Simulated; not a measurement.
# NO+ (triplet): PBE, BLYP, r2SCAN, B97M-V, PBE0, B3LYP, wB97M-V, B2PLYP over vertical gaps between states, def2-QZVPP

Aim: run NO+ (triplet) with these functionals over vertical gaps between states, and hold them against the top wave-function level at the same points.

Method: def2-QZVPP, all electrons in the functionals, frozen cores in the correlation of double hybrids and RPA; program: unnamed code, Gaussian basis.

Plan: PBE, BLYP, r2SCAN, B97M-V, PBE0, B3LYP, wB97M-V, B2PLYP, at charge 1, triplet; charge 1, singlet; charge 1, quintet.

2 further runs of the same task are left out: 2 set aside as unsound or not needed.

## (1) The system

The geometry is a PBE0/def2-TZVP stationary point (not a proven minimum).

2 atoms, charge 1, spin multiplicity 3.

Atoms are counted from 1 here; the program's logs count them from 0.

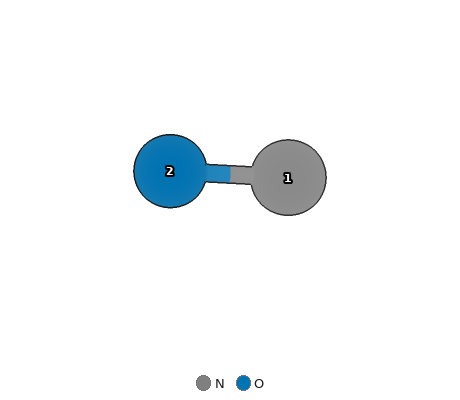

The geometry (nitrogen grey, oxygen blue); atoms are numbered from 1 in the order of the file.

No dispersion term is added; B97M-V, wB97M-V hold VV10 nonlocal correlation. B3LYP takes the VWN-RPA correlation.

The geometry shown and the zero of energy belong to the point charge 1, triplet. The yardstick, UCCSD(T), and other wave-function levels (R restricted, U unrestricted, valence and pair active spaces) come from earlier runs.

## (2) PBE, charge 1, triplet

Contents of in.yaml:

```yaml
crystal:
  periodic: [false, false, false]
  atoms:
    - {symbol: N, position_ang: [0.000000, 0.000000, 0.000000]}
    - {symbol: O, position_ang: [0.000000, 0.000000, 1.267900]}
basis:
  gaussian: {orbitals: "def2-QZVPP.json"}
total_charge: 1
magnetization: {spin_polarized: true, initial_magnetization: 2}
hamiltonian: {xc: {name: PBE}}
output: {orbitals: {seedname: orbitals}}
```

Run with:

```
$ dft run in.yaml --threads 1 --pin off --events-out ev --progress --plain --max-ram 2393MiB
```

What it wrote:

```text
Functional definition: PBE
  name "PBE"
  cite "Perdew, Burke & Ernzerhof, Phys. Rev. Lett. 77, 3865 (1996) doi:10.1103/PhysRevLett.77.3865"
  parent pbe
  parameter kappa = 0.804
  parameter beta = 0.06672455060314922
  exchange = pbe_x(kappa = kappa, mu = beta*pi^2/3)
  correlation = pbe_c(beta = beta)
349 factors; their error is unknown
mean field evaluation 1: about -3506.5421 eV, gradient 5.5e1 eV
mean field evaluation 2: about -3409.1637 eV, gradient 1.5e2 eV
mean field evaluation 4: about -3513.6117 eV, gradient 2.7e1 eV
mean field evaluation 8: about -3516.4521 eV, gradient 9.6e-2 eV
mean field evaluation 16: about -3516.4463 eV, gradient 2.6e-4 eV
mean field evaluation 32: about -3515.9406 eV, gradient 3.6e-3 eV
mean field evaluation 64: about -3515.4264 eV, gradient 1.0e-1 eV
mean field evaluation 96: about -3515.4217 eV, gradient 2.6e-1 eV
mean field -3516.44634149 eV, -129.2270195169 hartree, gradient 1.2e-5 eV, S^2 2.004603; 9 other end points of the search recorded, 0 dependent functions left out
reference -3516.44636214 eV, -129.2270202755 hartree; 8, 6 occupied and 106, 108 virtual orbitals, 349 factors
Total energy: -3516.44636214 eV, -129.2270202755 hartree
```

It took 6.5 s on 1 thread of Arm Neoverse V2, shared host.

From the report: ⟨S²⟩ of the determinant 2.005 (pure triplet: 2.00).

## (3) PBE, charge 1, singlet

in.yaml: that of step 2 with these lines changed.

```diff
@@ -8,3 +8,3 @@
 total_charge: 1
-magnetization: {spin_polarized: true, initial_magnetization: 2}
+magnetization: {spin_polarized: true, initial_magnetization: 0}
 hamiltonian: {xc: {name: PBE}}
```

Same command.

What it wrote:

```text
Functional definition: PBE
  name "PBE"
  cite "Perdew, Burke & Ernzerhof, Phys. Rev. Lett. 77, 3865 (1996) doi:10.1103/PhysRevLett.77.3865"
  parent pbe
  parameter kappa = 0.804
  parameter beta = 0.06672455060314922
  exchange = pbe_x(kappa = kappa, mu = beta*pi^2/3)
  correlation = pbe_c(beta = beta)
349 factors; their error is unknown
mean field evaluation 1: about -3511.0895 eV, gradient 5.9e1 eV
mean field evaluation 2: about -3402.1375 eV, gradient 1.5e2 eV
mean field evaluation 4: about -3521.1096 eV, gradient 9.4e0 eV
mean field evaluation 8: about -3521.3493 eV, gradient 7.5e-2 eV
mean field evaluation 16: about -3521.3472 eV, gradient 3.6e-5 eV
mean field -3521.34724093 eV, -129.4071242491 hartree, gradient 3.6e-5 eV, S^2 0.000000; 0 other end points of the search recorded, 0 dependent functions left out
reference -3521.34725962 eV, -129.4071249362 hartree; 7, 7 occupied and 107, 107 virtual orbitals, 349 factors
Total energy: -3521.34725962 eV, -129.4071249362 hartree
```

Wall time 1.1 s (1 thread of Arm Neoverse V2, shared host).

From the report: ⟨S²⟩ of the determinant 0.000 (pure singlet: 0.00).

From charge 1, triplet: -4.901 eV.

## (4) PBE, charge 1, quintet

in.yaml: that of step 3 with these lines changed.

```diff
@@ -8,3 +8,3 @@
 total_charge: 1
-magnetization: {spin_polarized: true, initial_magnetization: 0}
+magnetization: {spin_polarized: true, initial_magnetization: 4}
 hamiltonian: {xc: {name: PBE}}
```

Same command.

What it wrote:

```text
Functional definition: PBE
  name "PBE"
  cite "Perdew, Burke & Ernzerhof, Phys. Rev. Lett. 77, 3865 (1996) doi:10.1103/PhysRevLett.77.3865"
  parent pbe
  parameter kappa = 0.804
  parameter beta = 0.06672455060314922
  exchange = pbe_x(kappa = kappa, mu = beta*pi^2/3)
  correlation = pbe_c(beta = beta)
349 factors; their error is unknown
mean field evaluation 1: about -3509.1998 eV, gradient 3.1e1 eV
mean field evaluation 2: about -3504.1054 eV, gradient 4.5e1 eV
mean field evaluation 4: about -3512.0642 eV, gradient 4.6e0 eV
mean field evaluation 8: about -3512.1385 eV, gradient 1.9e-1 eV
mean field evaluation 16: about -3512.1385 eV, gradient 2.2e-5 eV
mean field evaluation 32: about -3512.1422 eV, gradient 1.6e-1 eV
mean field -3512.13854126 eV, -129.0687107781 hartree, gradient 8.5e-6 eV, S^2 6.004132; 6 other end points of the search recorded, 0 dependent functions left out
reference -3512.13856545 eV, -129.0687116672 hartree; 9, 5 occupied and 105, 109 virtual orbitals, 349 factors
Total energy: -3512.13856545 eV, -129.0687116672 hartree
```

It took 3.5 s on 1 thread of Arm Neoverse V2, shared host.

From the report: ⟨S²⟩ of the determinant 6.004 (pure quintet: 6.00).

From charge 1, triplet: +4.308 eV.

## (5) BLYP, charge 1, triplet

in.yaml: that of step 4 with these lines changed.

```diff
@@ -8,4 +8,3 @@
 total_charge: 1
-magnetization: {spin_polarized: true, initial_magnetization: 4}
-hamiltonian: {xc: {name: PBE}}
-output: {orbitals: {seedname: orbitals}}
+magnetization: {spin_polarized: true, initial_magnetization: 2}
+hamiltonian: {xc: {name: BLYP}}
```

Same command.

What it wrote, shortened:

```text
Functional definition: BLYP
  name "BLYP"
  cite "Becke, Phys. Rev. A 38, 3098 (1988) doi:10.1103/PhysRevA.38.3098"
  cite "Lee, Yang & Parr, Phys. Rev. B 37, 785 (1988) doi:10.1103/PhysRevB.37.785"
[...]
349 factors; their error is unknown
[...]
mean field -3519.91626881 eV, -129.3545369938 hartree, gradient 1.7e-5 eV, S^2 2.004243; 10 other end points of the search recorded, 0 dependent functions left out
reference -3519.91644765 eV, -129.3545435661 hartree; 8, 6 occupied and 106, 108 virtual orbitals, 349 factors
Total energy: -3519.91644765 eV, -129.3545435661 hartree
```

Wall time 7 s (1 thread of Arm Neoverse V2, shared host).

From the report: ⟨S²⟩ of the determinant 2.004 (pure triplet: 2.00).

## (6) BLYP, charge 1, singlet

in.yaml: that of step 5 with these lines changed.

```diff
@@ -8,3 +8,3 @@
 total_charge: 1
-magnetization: {spin_polarized: true, initial_magnetization: 2}
+magnetization: {spin_polarized: true, initial_magnetization: 0}
 hamiltonian: {xc: {name: BLYP}}
```

Same command.

What it wrote:

```text
Functional definition: BLYP
  name "BLYP"
  cite "Becke, Phys. Rev. A 38, 3098 (1988) doi:10.1103/PhysRevA.38.3098"
  cite "Lee, Yang & Parr, Phys. Rev. B 37, 785 (1988) doi:10.1103/PhysRevB.37.785"
  parameter beta = 0.0042
  parameter a = 0.04918
  parameter b = 0.132
  parameter c = 0.2533
  parameter d = 0.349
  exchange = b88_x(beta = beta)
  correlation = lyp_c(a = a, b = b, c = c, d = d)
349 factors; their error is unknown
mean field evaluation 1: about -3513.6669 eV, gradient 6.2e1 eV
mean field evaluation 2: about -3401.1472 eV, gradient 1.6e2 eV
mean field evaluation 4: about -3524.5546 eV, gradient 9.5e0 eV
mean field evaluation 8: about -3524.7934 eV, gradient 7.7e-2 eV
mean field evaluation 16: about -3524.7917 eV, gradient 3.5e-5 eV
mean field -3524.79173097 eV, -129.5337069234 hartree, gradient 3.5e-5 eV, S^2 0.000000; 0 other end points of the search recorded, 0 dependent functions left out
reference -3524.79190248 eV, -129.5337132264 hartree; 7, 7 occupied and 107, 107 virtual orbitals, 349 factors
Total energy: -3524.79190248 eV, -129.5337132264 hartree
```

Run time: 1.2 s. Hardware: 1 thread of Arm Neoverse V2, shared host.

From the report: ⟨S²⟩ of the determinant 0.000 (pure singlet: 0.00).

From charge 1, triplet: -4.875 eV.

## (7) BLYP, charge 1, quintet

in.yaml: that of step 6 with these lines changed.

```diff
@@ -8,3 +8,3 @@
 total_charge: 1
-magnetization: {spin_polarized: true, initial_magnetization: 0}
+magnetization: {spin_polarized: true, initial_magnetization: 4}
 hamiltonian: {xc: {name: BLYP}}
```

Same command.

What it wrote:

```text
Functional definition: BLYP
  name "BLYP"
  cite "Becke, Phys. Rev. A 38, 3098 (1988) doi:10.1103/PhysRevA.38.3098"
  cite "Lee, Yang & Parr, Phys. Rev. B 37, 785 (1988) doi:10.1103/PhysRevB.37.785"
  parameter beta = 0.0042
  parameter a = 0.04918
  parameter b = 0.132
  parameter c = 0.2533
  parameter d = 0.349
  exchange = b88_x(beta = beta)
  correlation = lyp_c(a = a, b = b, c = c, d = d)
349 factors; their error is unknown
mean field evaluation 1: about -3512.2215 eV, gradient 3.3e1 eV
mean field evaluation 2: about -3506.7721 eV, gradient 4.7e1 eV
mean field evaluation 4: about -3515.4248 eV, gradient 4.1e0 eV
mean field evaluation 8: about -3515.4807 eV, gradient 1.9e-1 eV
mean field evaluation 16: about -3515.4807 eV, gradient 2.5e-5 eV
mean field evaluation 32: about -3514.6694 eV, gradient 1.6e-4 eV
mean field -3515.48074420 eV, -129.1915344710 hartree, gradient 3.8e-6 eV, S^2 6.004400; 8 other end points of the search recorded, 0 dependent functions left out
reference -3515.48093584 eV, -129.1915415136 hartree; 9, 5 occupied and 105, 109 virtual orbitals, 349 factors
Total energy: -3515.48093584 eV, -129.1915415136 hartree
```

It took 3.7 s on 1 thread of Arm Neoverse V2, shared host.

From the report: ⟨S²⟩ of the determinant 6.004 (pure quintet: 6.00).

From charge 1, triplet: +4.436 eV.

## (8) r2SCAN, charge 1, triplet

in.yaml: that of step 7 with these lines changed.

```diff
@@ -8,3 +8,3 @@
 total_charge: 1
-magnetization: {spin_polarized: true, initial_magnetization: 4}
-hamiltonian: {xc: {name: BLYP}}
+magnetization: {spin_polarized: true, initial_magnetization: 2}
+hamiltonian: {xc: {name: r2SCAN}}
```

Launched as before.

What it wrote:

```text
Functional definition: r2SCAN
  name "r2SCAN"
  cite "Furness, Kaplan, Ning, Perdew & Sun, J. Phys. Chem. Lett. 11, 8208 (2020) doi:10.1021/acs.jpclett.0c02405"
  cite "Furness, Kaplan, Ning, Perdew & Sun, J. Phys. Chem. Lett. 11, 9248 (2020) doi:10.1021/acs.jpclett.0c03077"
  parent r2scan
  parameter k0 = 0.174
  parameter k1 = 0.065
  parameter a1 = 4.9479
  exchange = r2scan_x(k0 = k0, k1 = k1, a1 = a1)
  correlation = r2scan_c
349 factors; their error is unknown
mean field evaluation 1: about -3509.6749 eV, gradient 5.1e1 eV
mean field evaluation 2: about -3430.2664 eV, gradient 1.4e2 eV
mean field evaluation 4: about -3517.4354 eV, gradient 6.1e0 eV
mean field evaluation 8: about -3517.5892 eV, gradient 1.8e-1 eV
mean field evaluation 16: about -3517.5878 eV, gradient 8.0e-4 eV
mean field evaluation 32: about -3509.6749 eV, gradient 5.1e1 eV
mean field -3518.43091340 eV, -129.2999511892 hartree, gradient 1.4e-5 eV, S^2 2.010830; 4 other end points of the search recorded, 0 dependent functions left out
reference -3518.43091970 eV, -129.2999514208 hartree; 8, 6 occupied and 106, 108 virtual orbitals, 349 factors
Total energy: -3518.43091970 eV, -129.2999514208 hartree
```

Wall time 7.5 s (1 thread of Arm Neoverse V2, shared host).

From the report: ⟨S²⟩ of the determinant 2.011 (pure triplet: 2.00).

## (9) r2SCAN, charge 1, singlet

in.yaml: that of step 8 with these lines changed.

```diff
@@ -8,3 +8,3 @@
 total_charge: 1
-magnetization: {spin_polarized: true, initial_magnetization: 2}
+magnetization: {spin_polarized: true, initial_magnetization: 0}
 hamiltonian: {xc: {name: r2SCAN}}
```

Launched as before.

What it wrote:

```text
Functional definition: r2SCAN
  name "r2SCAN"
  cite "Furness, Kaplan, Ning, Perdew & Sun, J. Phys. Chem. Lett. 11, 8208 (2020) doi:10.1021/acs.jpclett.0c02405"
  cite "Furness, Kaplan, Ning, Perdew & Sun, J. Phys. Chem. Lett. 11, 9248 (2020) doi:10.1021/acs.jpclett.0c03077"
  parent r2scan
  parameter k0 = 0.174
  parameter k1 = 0.065
  parameter a1 = 4.9479
  exchange = r2scan_x(k0 = k0, k1 = k1, a1 = a1)
  correlation = r2scan_c
349 factors; their error is unknown
mean field evaluation 1: about -3513.6228 eV, gradient 5.5e1 eV
mean field evaluation 2: about -3414.6640 eV, gradient 1.5e2 eV
mean field evaluation 4: about -3522.5807 eV, gradient 7.0e0 eV
mean field evaluation 8: about -3522.7151 eV, gradient 2.4e-2 eV
mean field evaluation 16: about -3522.7163 eV, gradient 1.9e-5 eV
mean field -3522.71630435 eV, -129.4574364020 hartree, gradient 1.9e-5 eV, S^2 0.000000; 1 other end points of the search recorded, 0 dependent functions left out
reference -3522.71631015 eV, -129.4574366152 hartree; 7, 7 occupied and 107, 107 virtual orbitals, 349 factors
Total energy: -3522.71631015 eV, -129.4574366152 hartree
```

It took 3.1 s on 1 thread of Arm Neoverse V2, shared host.

From the report: ⟨S²⟩ of the determinant 0.000 (pure singlet: 0.00).

From charge 1, triplet: -4.285 eV.

## (10) r2SCAN, charge 1, quintet

in.yaml: that of step 9 with these lines changed.

```diff
@@ -8,3 +8,3 @@
 total_charge: 1
-magnetization: {spin_polarized: true, initial_magnetization: 0}
+magnetization: {spin_polarized: true, initial_magnetization: 4}
 hamiltonian: {xc: {name: r2SCAN}}
```

Same command.

What it wrote:

```text
Functional definition: r2SCAN
  name "r2SCAN"
  cite "Furness, Kaplan, Ning, Perdew & Sun, J. Phys. Chem. Lett. 11, 8208 (2020) doi:10.1021/acs.jpclett.0c02405"
  cite "Furness, Kaplan, Ning, Perdew & Sun, J. Phys. Chem. Lett. 11, 9248 (2020) doi:10.1021/acs.jpclett.0c03077"
  parent r2scan
  parameter k0 = 0.174
  parameter k1 = 0.065
  parameter a1 = 4.9479
  exchange = r2scan_x(k0 = k0, k1 = k1, a1 = a1)
  correlation = r2scan_c
349 factors; their error is unknown
mean field evaluation 1: about -3512.3266 eV, gradient 2.8e1 eV
mean field evaluation 2: about -3510.7188 eV, gradient 3.2e1 eV
mean field evaluation 4: about -3514.5020 eV, gradient 2.2e0 eV
mean field evaluation 8: about -3514.5202 eV, gradient 2.3e-1 eV
mean field evaluation 16: about -3514.5202 eV, gradient 6.0e-5 eV
mean field evaluation 32: about -3513.8174 eV, gradient 2.8e0 eV
mean field -3514.52022736 eV, -129.1562361280 hartree, gradient 4.0e-6 eV, S^2 6.008863; 5 other end points of the search recorded, 0 dependent functions left out
reference -3514.52023443 eV, -129.1562363878 hartree; 9, 5 occupied and 105, 109 virtual orbitals, 349 factors
Total energy: -3514.52023443 eV, -129.1562363878 hartree
```

Run time: 7 s. Hardware: 1 thread of Arm Neoverse V2, shared host.

From the report: ⟨S²⟩ of the determinant 6.009 (pure quintet: 6.00).

From charge 1, triplet: +3.911 eV.

## (11) B97M-V, charge 1, triplet

in.yaml: that of step 10 with these lines changed.

```diff
@@ -8,3 +8,3 @@
 total_charge: 1
-magnetization: {spin_polarized: true, initial_magnetization: 4}
-hamiltonian: {xc: {name: r2SCAN}}
+magnetization: {spin_polarized: true, initial_magnetization: 2}
+hamiltonian: {xc: {name: B97M-V}}
```

Same command.

What it wrote, shortened:

```text
Functional definition: B97M-V
  name "B97M-V"
  cite "Mardirossian & Head-Gordon, J. Chem. Phys. 142, 074111 (2015) doi:10.1063/1.4907719"
  cite "Becke, J. Chem. Phys. 107, 8554 (1997) doi:10.1063/1.475007"
  cite "Vydrov & Van Voorhis, J. Chem. Phys. 133, 244103 (2010) doi:10.1063/1.3521275"
  # Of w^i u^j: cxij and so on, Table III.
[...]
  gx(w, u) = cx00 + cx01*u + cx02*u^2 + (cx10 + cx11*u)*w
  gss(w, u) = css00 + css02*u^2 + css10*w + (css32*w^3 + css42*w^4)*u^2
  gos(w, u) = cos00 + cos01*u + cos03*u^3 + cos10*w + cos32*w^3*u^2
[...]
      + integral(e_c_pw_mod_opposite_spin*gos(b97_w_opposite, b97_u_opposite)) + vv10(b, c)
349 factors; their error is unknown
[...]
mean field -3519.10426163 eV, -129.3246962805 hartree, gradient 1.7e-5 eV, S^2 2.007831; 3 other end points of the search recorded, 0 dependent functions left out
reference -3519.10429126 eV, -129.3246973693 hartree; 8, 6 occupied and 106, 108 virtual orbitals, 349 factors
Total energy: -3519.10429126 eV, -129.3246973693 hartree
```

It took 15 s on 1 thread of Arm Neoverse V2, shared host.

From the report: ⟨S²⟩ of the determinant 2.008 (pure triplet: 2.00).

## (12) B97M-V, charge 1, singlet

in.yaml: that of step 11 with these lines changed.

```diff
@@ -8,3 +8,3 @@
 total_charge: 1
-magnetization: {spin_polarized: true, initial_magnetization: 2}
+magnetization: {spin_polarized: true, initial_magnetization: 0}
 hamiltonian: {xc: {name: B97M-V}}
```

Same command.

What it wrote, shortened:

```text
Functional definition: B97M-V
  name "B97M-V"
  cite "Mardirossian & Head-Gordon, J. Chem. Phys. 142, 074111 (2015) doi:10.1063/1.4907719"
  cite "Becke, J. Chem. Phys. 107, 8554 (1997) doi:10.1063/1.475007"
  cite "Vydrov & Van Voorhis, J. Chem. Phys. 133, 244103 (2010) doi:10.1063/1.3521275"
  # Of w^i u^j: cxij and so on, Table III.
[...]
  gx(w, u) = cx00 + cx01*u + cx02*u^2 + (cx10 + cx11*u)*w
  gss(w, u) = css00 + css02*u^2 + css10*w + (css32*w^3 + css42*w^4)*u^2
  gos(w, u) = cos00 + cos01*u + cos03*u^3 + cos10*w + cos32*w^3*u^2
[...]
      + integral(e_c_pw_mod_opposite_spin*gos(b97_w_opposite, b97_u_opposite)) + vv10(b, c)
349 factors; their error is unknown
[...]
mean field -3523.49686203 eV, -129.4861213678 hartree, gradient 2.7e-5 eV, S^2 0.000000; 1 other end points of the search recorded, 0 dependent functions left out
reference -3523.49688936 eV, -129.4861223721 hartree; 7, 7 occupied and 107, 107 virtual orbitals, 349 factors
Total energy: -3523.49688936 eV, -129.4861223721 hartree
```

Run time: 4.5 s. Hardware: 1 thread of Arm Neoverse V2, shared host.

From the report: ⟨S²⟩ of the determinant 0.000 (pure singlet: 0.00).

From charge 1, triplet: -4.393 eV.

## (13) B97M-V, charge 1, quintet

in.yaml: that of step 12 with these lines changed.

```diff
@@ -8,3 +8,3 @@
 total_charge: 1
-magnetization: {spin_polarized: true, initial_magnetization: 0}
+magnetization: {spin_polarized: true, initial_magnetization: 4}
 hamiltonian: {xc: {name: B97M-V}}
```

The command is unchanged.

What it wrote, shortened:

```text
Functional definition: B97M-V
  name "B97M-V"
  cite "Mardirossian & Head-Gordon, J. Chem. Phys. 142, 074111 (2015) doi:10.1063/1.4907719"
  cite "Becke, J. Chem. Phys. 107, 8554 (1997) doi:10.1063/1.475007"
  cite "Vydrov & Van Voorhis, J. Chem. Phys. 133, 244103 (2010) doi:10.1063/1.3521275"
  # Of w^i u^j: cxij and so on, Table III.
[...]
  gx(w, u) = cx00 + cx01*u + cx02*u^2 + (cx10 + cx11*u)*w
  gss(w, u) = css00 + css02*u^2 + css10*w + (css32*w^3 + css42*w^4)*u^2
  gos(w, u) = cos00 + cos01*u + cos03*u^3 + cos10*w + cos32*w^3*u^2
[...]
      + integral(e_c_pw_mod_opposite_spin*gos(b97_w_opposite, b97_u_opposite)) + vv10(b, c)
349 factors; their error is unknown
[...]
mean field -3515.03865891 eV, -129.1752881361 hartree, gradient 1.4e-5 eV, S^2 6.009128; 1 other end points of the search recorded, 0 dependent functions left out
reference -3515.03869144 eV, -129.1752893316 hartree; 9, 5 occupied and 105, 109 virtual orbitals, 349 factors
Total energy: -3515.03869144 eV, -129.1752893316 hartree
```

Run time: 4.9 s. Hardware: 1 thread of Arm Neoverse V2, shared host.

From the report: ⟨S²⟩ of the determinant 6.009 (pure quintet: 6.00).

From charge 1, triplet: +4.066 eV.

## (14) PBE0, charge 1, triplet

in.yaml: that of step 13 with these lines changed.

```diff
@@ -8,3 +8,4 @@
 total_charge: 1
-magnetization: {spin_polarized: true, initial_magnetization: 4}
-hamiltonian: {xc: {name: B97M-V}}
+magnetization: {spin_polarized: true, initial_magnetization: 2}
+hamiltonian: {xc: {name: PBE0}}
+output: {orbitals: {seedname: orbitals}}
```

Same command.

What it wrote:

```text
Functional definition: PBE0
  name "PBE0"
  cite "Adamo & Barone, J. Chem. Phys. 110, 6158 (1999) doi:10.1063/1.478522"
  cite "Perdew, Burke & Ernzerhof, Phys. Rev. Lett. 77, 3865 (1996) doi:10.1103/PhysRevLett.77.3865"
  parent pbe
  parameter a = 0.25
  parameter kappa = 0.804
  parameter beta = 0.06672455060314922
  exchange = (1 - a)*pbe_x(kappa = kappa, mu = beta*pi^2/3) + a*exact_x
  correlation = pbe_c(beta = beta)
349 factors; their error is unknown
mean field evaluation 1: about -3508.3622 eV, gradient 4.7e1 eV
mean field evaluation 2: about -3450.5179 eV, gradient 1.2e2 eV
mean field evaluation 4: about -3515.2141 eV, gradient 3.1e0 eV
mean field evaluation 8: about -3515.2703 eV, gradient 2.0e-1 eV
mean field evaluation 16: about -3515.2797 eV, gradient 2.4e-3 eV
mean field evaluation 32: about -3516.2531 eV, gradient 1.5e-5 eV
mean field -3516.25311204 eV, -129.2199184654 hartree, gradient 1.4e-5 eV, S^2 2.006462; 2 other end points of the search recorded, 0 dependent functions left out
reference -3516.25312679 eV, -129.2199190077 hartree; 8, 6 occupied and 106, 108 virtual orbitals, 349 factors
Total energy: -3516.25312679 eV, -129.2199190077 hartree
```

It took 4.8 s on 1 thread of Arm Neoverse V2, shared host.

From the report: ⟨S²⟩ of the determinant 2.006 (pure triplet: 2.00).

(Part 1 of 2 ends here.)
